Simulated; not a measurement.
# Run report: C24Br, geometry relaxation (part 1 of 3)

System: C24Br (slab, 25 atoms in the cell).
Method: DFT PBE, scalar-relativistic, plane waves, PAW, spin-polarised.

The structure derives from an entry of the Crystallography Open Database. The input holds or restrains some coordinates. Forces given for the steps count only the free coordinates. It belongs to a series of runs on one base structure; here: Br at a top C site, atoms relaxed.

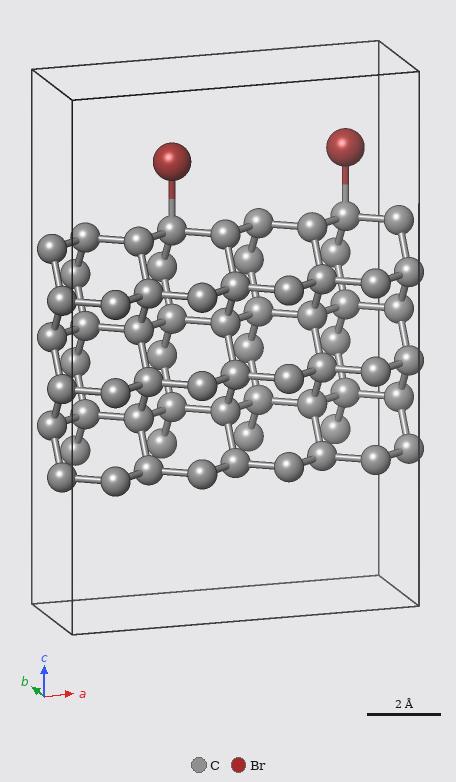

**Figure 1.** The structure as given in the input (ball-and-stick view of the 2 × 1 repeat of the cell, with the vacuum cut short, seen slightly off an axis). An atom can appear more than once, as a periodic image.

The input:
```yaml
crystal:
  lattice:
    - [5.04421694, 0.0, 0.0]
    - [0.0, 3.5668, 0.0]
    - [0.0, 0.0, 28.2652710164]
  atoms:
    - { symbol: C, position: [0.25, 0.0, 0.3537910531] }
    - { symbol: C, position: [0.75, 0.0, 0.3537910531] }
    - { symbol: C, position: [0.0, 0.25, 0.3537910531] }
    - { symbol: C, position: [0.5, 0.25, 0.3537910531] }
    - { symbol: C, position: [0.0, 0.5, 0.3984060226] }
    - { symbol: C, position: [0.5, 0.5, 0.3984060226] }
    - { symbol: C, position: [0.25, 0.75, 0.3984060226] }
    - { symbol: C, position: [0.75, 0.75, 0.3984060226] }
    - { symbol: C, position: [0.25, 0.0, 0.4430209921] }
    - { symbol: C, position: [0.75, 0.0, 0.4430209921] }
    - { symbol: C, position: [0.0, 0.25, 0.4430209921] }
    - { symbol: C, position: [0.5, 0.25, 0.4430209921] }
    - { symbol: C, position: [0.0, 0.5, 0.4876359615] }
    - { symbol: C, position: [0.5, 0.5, 0.4876359615] }
    - { symbol: C, position: [0.25, 0.75, 0.4876359615] }
    - { symbol: C, position: [0.75, 0.75, 0.4876359615] }
    - { symbol: C, position: [0.25, 0.0, 0.532250931] }
    - { symbol: C, position: [0.75, 0.0, 0.532250931] }
    - { symbol: C, position: [0.0, 0.25, 0.532250931] }
    - { symbol: C, position: [0.5, 0.25, 0.532250931] }
    - { symbol: C, position: [0.0, 0.5, 0.5768659005] }
    - { symbol: C, position: [0.5, 0.5, 0.5768659005] }
    - { symbol: C, position: [0.25, 0.75, 0.5768659005] }
    - { symbol: C, position: [0.75, 0.75, 0.5768659005] }
    - { symbol: Br, position: [0.75, 0.75, 0.6462089469], spin: 1.0 }
basis:
  ecutwfc: 600.0
  fft_grid_basis: typed
kpoints:
  mp_grid: { grid: [5, 7, 1] }
hamiltonian:
  xc: pbe
  pseudopotentials: { kind: paw }
scf:
  occupations: { method: gaussian, width: 0.1 }
output:
  forces: true
  eigenvalues: true
  populations: true
efield:
  axis: 3
  dipole_correction: true
  ramp_width: 0.04
magnetization:
  spin_polarized: true
relax:
  adjacent_minimum: "off"
  f_tol: 0.04
  max_steps: 40
  constraints: [{ sites: [0, 1, 2, 3, 4, 5, 6, 7, 8, 9, 10, 11] }]
```

Command:
```bash
dft run input.yaml --threads 4 --pin off --max-ram 8847MiB --backend cpu --events-out ev --progress --plain --runs-dir out
```

What the program printed:
```
Engine: dft, aarch64-unknown-linux-gnu
Pseudopotentials: kind: paw
Pseudopotential: C, paw, valence charge 4, recommended cutoff 420 eV (normal), C.paw
Pseudopotential: Br, paw, valence charge 7, recommended cutoff 420 eV (normal), Br.paw
Functional definition: PBE
  parameter kappa = 0.804
  parameter beta = 0.06672455060314922
  exchange = pbe_x(kappa = kappa, mu = beta*pi^2/3)
  correlation = pbe_c(beta = beta)
Crystal: 25 atoms, lattice volume = 508.541 Å³
Basis set: ecut = 600 eV, 16931 PW (Γ), exchange–correlation on 90×60×480 points (8 copies of the dense FFT grid, shifted against one another)
Bands: 77, of which v1, the nominal top of the filled ones, is band 52 counted from 1 (51 counted from 0)
Symmetry: 2 space group operations
k-points: 12 of 35 (time reversal used)
Non-local potential: C, projectors of the file, l = 0: 2, l = 1: 2, l = 2: 1
Non-local potential: Br, projectors of the file, l = 0: 2, l = 1: 2, l = 2: 2
PAW form: soft (Blöchl's): semilocal exchange-correlation on the pseudo side does not see the compensation charge
PAW one-centre angular grid: C, 110 points (default); XC on 64 Gauss nodes
PAW one-centre angular grid: Br, 110 points (default); XC on 64 Gauss nodes
Initial density: superposition of atomic densities (neutral atoms: chi_scale 0, normalization atom)
Starting moments: Σ|m| = 1 μB on 1 of 25 sites
Initial wavefunctions: pseudopotential atomic-orbital guess
Functional: x = pbe(κ = 0.804, μ = 0.2195149727645171), c = pbe(β = 0.06672455060314922)
SCF iter   1: F=—  HF=-8795.824923 eV  |F-HF|=—  |Δ(HF+E_count)|=         —  Δρ=3.97e-2 (↑3.97e-2 ↓3.78e-2)  dr2=9.50e1  dr2_m=6.51e-2  M=0.378 μB ∫|m|=0.778 μB  β_m=0.30  ethr=3.10e-3  p=0.000 e·Å  D=4.02e-8 V/Å  ΔV_dip=-0.00 eV  dr2_dipole=2.87e1  V_vac-E_F(+/−)=7.76/7.76 eV  ⟨swp⟩=7.6  Hψ=10423  notcnv=0  defer=302
efield: sawtooth ramp at fractional position 0.9800 (placed from the atoms, in the widest stretch of the axis that holds none; the zero of the levels goes with the place), width 0.0400; the density the first Hamiltonian is built on has a dipole p = 0.000 e·Å; the dipole correction subtracts the counter field D = 4.02e-8 V/Å, which shifts the + side's vacuum level by -0.00 eV against the − side's; the planar-averaged density in the ramp window peaks in size at 1.2e-7 e/Å³
preconditioner: auto → LDOS  [metal: Δε(μ)=0.018 eV  Ē_g=15.499 eV  σ=0.100 eV  W_gap=0.10  n_scr=70 (ndim 8)  ℏωp=16.7 eV  f_vac=0.607  D(μ)=4.87/eV (n_scr^D=16)]
spin=Collinear: LDOS preconditioning applied to the charge; magnetization (m = ρ↑ − ρ↓) channel mixes plain (no charge-response kernel on spin).
SCF iter   2: F=—  HF=-8790.085740 eV  |F-HF|=—  |Δ(HF+E_count)|=    5.74e0  Δρ=2.44e-2 (↑2.44e-2 ↓2.32e-2)  dr2=2.20e1  dr2_m=6.91e-2  M=0.182 μB ∫|m|=0.379 μB  β_m=0.30  ethr=3.10e-3  p=0.146 e·Å  D=5.20e-2 V/Å  ΔV_dip=-1.47 eV  dr2_dipole=5.11e0  V_vac-E_F(+/−)=5.96/7.43 eV  ⟨swp⟩=3.9  Hψ=3913  notcnv=0  defer=464  κ⁻¹=1.0e0(r=1)
SCF iter   3: F=—  HF=-8787.860371 eV  |F-HF|=—  |Δ(HF+E_count)|=    2.23e0  Δρ=1.06e-2 (↑1.06e-2 ↓1.01e-2)  dr2=2.12e0  dr2_m=6.15e-2  M=0.223 μB ∫|m|=0.313 μB  β_m=0.30  ethr=3.10e-3  p=0.206 e·Å  D=7.33e-2 V/Å  ΔV_dip=-2.07 eV  dr2_dipole=9.25e-2  V_vac-E_F(+/−)=4.87/6.95 eV  ⟨swp⟩=5.0  Hψ=3499  notcnv=0  defer=450  κ⁻¹=3.3e-2(r=2)
SCF iter   4: F=—  HF=-8787.607158 eV  |F-HF|=—  |Δ(HF+E_count)|=   2.53e-1  Δρ=5.45e-3 (↑5.45e-3 ↓4.84e-3)  dr2=3.74e-1  dr2_m=4.00e-2  M=0.251 μB ∫|m|=0.340 μB  β_m=0.30  ethr=2.06e-3  p=0.191 e·Å  D=6.79e-2 V/Å  ΔV_dip=-1.92 eV  dr2_dipole=1.25e-2  V_vac-E_F(+/−)=4.69/6.60 eV  ⟨swp⟩=3.7  Hψ=2492  notcnv=0  defer=454  κ⁻¹=2.0e-3(r=3)
SCF iter   5: F=—  HF=-8787.610164 eV  |F-HF|=—  |Δ(HF+E_count)|=   3.01e-3  Δρ=3.12e-3 (↑3.12e-3 ↓2.37e-3)  dr2=4.46e-2  dr2_m=2.84e-2  M=0.326 μB ∫|m|=0.441 μB  β_m=0.30  ethr=3.63e-4  p=0.150 e·Å  D=5.34e-2 V/Å  ΔV_dip=-1.51 eV  dr2_dipole=2.24e-3  V_vac-E_F(+/−)=4.76/6.27 eV  ⟨swp⟩=2.7  Hψ=2948  notcnv=0  defer=467  κ⁻¹=1.1e-4(r=4)
SCF iter   6: F=—  HF=-8787.631855 eV  |F-HF|=—  |Δ(HF+E_count)|=   2.17e-2  Δρ=2.80e-3 (↑2.80e-3 ↓2.31e-3)  dr2=1.43e-2  dr2_m=2.86e-2  M=0.439 μB ∫|m|=0.610 μB  β_m=0.30  ethr=4.33e-5  p=0.139 e·Å  D=4.96e-2 V/Å  ΔV_dip=-1.40 eV  dr2_dipole=3.91e-4  V_vac-E_F(+/−)=4.77/6.17 eV  ⟨swp⟩=2.6  Hψ=2810  notcnv=0  defer=465  κ⁻¹=4.6e-5(r=5)
SCF iter   7: F=—  HF=-8787.651742 eV  |F-HF|=—  |Δ(HF+E_count)|=   1.99e-2  Δρ=3.11e-3 (↑3.11e-3 ↓2.79e-3)  dr2=2.75e-3  dr2_m=4.01e-2  M=0.584 μB ∫|m|=0.849 μB  β_m=1.00  ethr=1.39e-5  p=0.136 e·Å  D=4.83e-2 V/Å  ΔV_dip=-1.37 eV  dr2_dipole=3.74e-5  V_vac-E_F(+/−)=4.74/6.10 eV  ⟨swp⟩=2.9  Hψ=3079  notcnv=0  defer=465  κ⁻¹=6.2e-6(r=6)
SCF iter   8: F=—  HF=-8787.754649 eV  |F-HF|=—  |Δ(HF+E_count)|=   1.03e-1  Δρ=4.34e-3 (↑4.34e-3 ↓4.17e-3)  dr2=1.61e-2  dr2_m=8.37e-2  M=0.912 μB ∫|m|=1.652 μB  β_m=1.00  ethr=2.67e-6  p=0.134 e·Å  D=4.75e-2 V/Å  ΔV_dip=-1.34 eV  dr2_dipole=6.44e-3  V_vac-E_F(+/−)=4.76/6.11 eV  ⟨swp⟩=3.9  Hψ=4135  notcnv=0  defer=465  κ⁻¹=4.1e-6(r=7)
SCF iter   9: F=—  HF=-8787.934156 eV  |F-HF|=—  |Δ(HF+E_count)|=   1.80e-1  Δρ=4.61e-3 (↑4.55e-3 ↓4.61e-3)  dr2=3.37e-2  dr2_m=9.60e-2  M=0.977 μB ∫|m|=2.574 μB  β_m=1.00  ethr=2.67e-6  p=0.135 e·Å  D=4.79e-2 V/Å  ΔV_dip=-1.35 eV  dr2_dipole=1.31e-2  V_vac-E_F(+/−)=4.77/6.13 eV  ⟨swp⟩=4.0  Hψ=4264  notcnv=0  defer=466  κ⁻¹=3.6e-6(r=8)
SCF iter  10: F=—  HF=-8788.143906 eV  |F-HF|=—  |Δ(HF+E_count)|=   2.10e-1  Δρ=4.66e-3 (↑4.63e-3 ↓4.66e-3)  dr2=4.34e-2  dr2_m=9.72e-2  M=0.999 μB ∫|m|=3.503 μB  β_m=1.20  ethr=2.67e-6  p=0.135 e·Å  D=4.79e-2 V/Å  ΔV_dip=-1.36 eV  dr2_dipole=1.15e-2  V_vac-E_F(+/−)=4.75/6.11 eV  ⟨swp⟩=3.9  Hψ=4240  notcnv=0  defer=466
Mixer restart at iter 10: flushing history
spin-set hold released at iteration 10 (site moments contracting): the magnetisation degrees of freedom join the quasi-Newton model from the next iteration; the mixer history was flushed
SCF iter  11: F=—  HF=-8788.353710 eV  |F-HF|=—  |Δ(HF+E_count)|=   2.10e-1  Δρ=3.27e-3 (↑3.27e-3 ↓3.24e-3)  dr2=4.09e-2  dr2_m=4.55e-2  M=1.000 μB ∫|m|=4.316 μB  β_m=0.65  ethr=2.67e-6  p=0.123 e·Å  D=4.39e-2 V/Å  ΔV_dip=-1.24 eV  dr2_dipole=9.63e-3  V_vac-E_F(+/−)=4.70/5.94 eV  ⟨swp⟩=4.4  Hψ=4839  notcnv=0  defer=469
density mixer auto → msr1: a metal under ldos (density of states about μ 0.42 of a free-electron gas's, 70 screened modes)
SCF iter  12: F=—  HF=-8788.441657 eV  |F-HF|=—  |Δ(HF+E_count)|=   8.79e-2  Δρ=1.79e-3 (↑1.79e-3 ↓1.74e-3)  dr2=1.94e-2  dr2_m=1.30e-2  M=1.000 μB ∫|m|=5.285 μB  β_m=0.68  ethr=2.67e-6  p=0.086 e·Å  D=3.04e-2 V/Å  ΔV_dip=-0.86 eV  dr2_dipole=6.21e-3  V_vac-E_F(+/−)=4.57/5.43 eV  ⟨swp⟩=5.0  Hψ=5691  notcnv=0  defer=484
SCF iter  13: F=—  HF=-8788.501172 eV  |F-HF|=—  |Δ(HF+E_count)|=   5.95e-2  Δρ=1.10e-3 (↑9.43e-4 ↓1.10e-3)  dr2=1.32e-1  dr2_m=1.04e-3  M=1.000 μB ∫|m|=4.974 μB  β_m=0.46  ethr=2.67e-6  p=0.008 e·Å  D=2.87e-3 V/Å  ΔV_dip=-0.08 eV  dr2_dipole=4.72e-2  V_vac-E_F(+/−)=5.26/5.34 eV  ⟨swp⟩=4.1  Hψ=4565  notcnv=0  defer=497  recentre
SCF iter  14: F=—  HF=-8788.475682 eV  |F-HF|=—  |Δ(HF+E_count)|=   2.55e-2  Δρ=7.81e-4 (↑7.81e-4 ↓7.65e-4)  dr2=6.47e-4  dr2_m=2.64e-3  M=1.000 μB ∫|m|=4.881 μB  β_m=0.64  ethr=2.67e-6  p=0.070 e·Å  D=2.49e-2 V/Å  ΔV_dip=-0.70 eV  dr2_dipole=5.53e-5  V_vac-E_F(+/−)=4.79/5.50 eV  ⟨swp⟩=4.3  Hψ=4151  notcnv=0  defer=493
SCF iter  15: F=—  HF=-8788.481719 eV  |F-HF|=—  |Δ(HF+E_count)|=   6.04e-3  Δρ=2.98e-4 (↑2.73e-4 ↓2.98e-4)  dr2=2.46e-3  dr2_m=2.89e-4  M=1.000 μB ∫|m|=5.050 μB  β_m=0.56  ethr=6.28e-7  p=0.068 e·Å  D=2.43e-2 V/Å  ΔV_dip=-0.69 eV  dr2_dipole=4.20e-5  V_vac-E_F(+/−)=4.75/5.43 eV  ⟨swp⟩=3.5  Hψ=4139  notcnv=0  defer=490
SCF iter  16: F=—  HF=-8788.481907 eV  |F-HF|=—  |Δ(HF+E_count)|=   1.88e-4  Δρ=1.45e-4 (↑1.38e-4 ↓1.45e-4)  dr2=9.72e-5  dr2_m=8.41e-5  M=1.000 μB ∫|m|=5.005 μB  β_m=0.61  ethr=6.28e-7  p=0.067 e·Å  D=2.37e-2 V/Å  ΔV_dip=-0.67 eV  dr2_dipole=1.32e-7  V_vac-E_F(+/−)=4.76/5.43 eV  ⟨swp⟩=3.6  Hψ=3449  notcnv=0  defer=490
SCF iter  17: F=—  HF=-8788.481820 eV  |F-HF|=—  |Δ(HF+E_count)|=   8.69e-5  Δρ=1.60e-4 (↑1.60e-4 ↓1.51e-4)  dr2=5.71e-5  dr2_m=1.08e-4  M=1.000 μB ∫|m|=4.993 μB  β_m=0.60  ethr=3.88e-8  p=0.067 e·Å  D=2.39e-2 V/Å  ΔV_dip=-0.68 eV  dr2_dipole=8.27e-8  V_vac-E_F(+/−)=4.76/5.43 eV  ⟨swp⟩=38.6  Hψ=21168  notcnv=0
SCF iter  18: F=—  HF=-8788.481967 eV  |F-HF|=—  |Δ(HF+E_count)|=   1.47e-4  Δρ=9.05e-5 (↑9.05e-5 ↓8.84e-5)  dr2=6.60e-6  dr2_m=3.68e-5  M=1.000 μB ∫|m|=5.004 μB  β_m=0.60  ethr=3.88e-8  p=0.067 e·Å  D=2.37e-2 V/Å  ΔV_dip=-0.67 eV  dr2_dipole=8.47e-7  V_vac-E_F(+/−)=4.76/5.43 eV  ⟨swp⟩=17.0  Hψ=10755  notcnv=0
SCF iter  19: F=-8788.482049 eV  HF=-8788.482049 eV  |F-HF|=3.85e-7  |Δ(HF+E_count)|=   8.17e-5  Δρ=1.36e-5 (↑1.30e-5 ↓1.36e-5)  dr2=1.07e-6  dr2_m=6.63e-7  M=1.000 μB ∫|m|=5.018 μB  ethr=6.41e-9  p=0.066 e·Å  D=2.36e-2 V/Å  ΔV_dip=-0.67 eV  dr2_dipole=1.37e-8  V_vac-E_F(+/−)=4.75/5.42 eV  ⟨swp⟩=14.1  Hψ=10255  notcnv=0
SCF 1 converged in 19 iterations: F = -8788.482049 eV  dr2 = 1.07e-6
  greatest PAW one-centre occupation: 0.923 electrons in one spin orbital (limit 2), on the Br atom at site 24 (counted from 0), in its partial waves of l = 0
relax step   1: F+E_penalty+E_count = -8788.48204943 eV  Δ(F+E_penalty+E_count) = +0.000e0 eV  max|allowed force component| = 4.087e0 eV/Å  Δτ_max = 0.0000 Å  (19 SCF iters, dr2 threshold 4.00e-5 eV, accepted)
Initial density: handed on by an earlier stage of this run
Starting moments: Σ|m| = 1 μB on 1 of 25 sites; this step starts from the density that it was given
Initial wavefunctions: those handed on with the density
iter 1 solved again at ethr=2.23e-4 eV; its pass at ethr=3.10e-3 eV (dr2=2.30e-1 eV) is discarded
```

Timing: the PBE relaxation behind this (25 atoms in its input) needed 6.6 min on 4 threads of Arm Neoverse V2, with a peak memory of 2.5 GiB. The host was shared, so the time is rough. The program was a development build.
